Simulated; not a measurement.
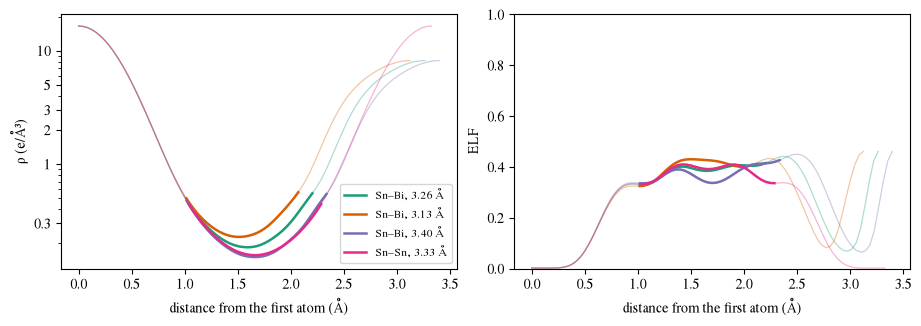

Figure. Sn3Bi. Valence pseudo-density and ELF along straight lines between neighbouring atoms. Thin, pale parts lie inside the atomic spheres.

Space group R3m; a structure from a database of computed crystals, not necessarily the ambient phase; changed on purpose from its base cell (all Sn atoms moved -0.200 Å, as atom 1 along Cartesian [1 1 1]); not relaxed (largest force 0.5 eV/Å); computed without spin polarisation.

Method: DFT r2SCAN, scalar-relativistic, plane waves, PAW.

Core electrons are frozen (PAW), and the valence fields are smoothed inside the atomic spheres.

```xyz
12
Lattice="3.8401 0.0000 -3.8401 0.0000 -3.8401 3.8401 -7.6801 -7.6801 -7.6801" Properties=species:S:1:pos:R:3 pbc="T T T"
Sn   -3.9555   -7.7956   -3.9555
Sn   -0.1155   -3.9555   -3.9556
Sn   -0.1154   -0.1154   -0.1154
Sn   -5.8755   -5.8755   -5.8755
Sn   -2.0355   -5.8755   -2.0355
Sn    1.8046   -2.0355   -2.0355
Sn   -5.8755   -9.7156   -5.8755
Sn   -2.0355   -5.8755   -5.8756
Sn   -2.0355   -2.0355   -2.0355
Bi   -3.8400   -7.6801   -7.6801
Bi   -3.8401   -3.8401   -3.8401
Bi    0.0000   -3.8401    0.0000
```

Compare the contacts.

Sn–Bi (3.26 Å): ρ is about 0.19 e/Å³ halfway; the ELF is about 0.40 at the midpoint.
Sn–Bi (3.13 Å): the density is about 0.23 e/Å³ at the midpoint; the ELF is about 0.45 at the midpoint.
Sn–Bi (3.40 Å): ρ is about 0.15 e/Å³ halfway; the ELF is about 0.35 at the midpoint.
Sn–Sn (3.33 Å): the density is about 0.16 e/Å³ at the midpoint; the ELF is about 0.40 at the midpoint.

Time and hardware: the r2SCAN single point behind this (4 atoms in its input) took 2.2 min of wall time on one thread of Intel Xeon Platinum 8488C (Sapphire Rapids), with a peak memory of 1.1 GiB. Command: `dft run input.yaml --threads 1 --pin off --max-ram 2560MiB --backend cpu --events-out ev --progress --plain --runs-dir out`. The host was shared with other jobs. The program was a development build.
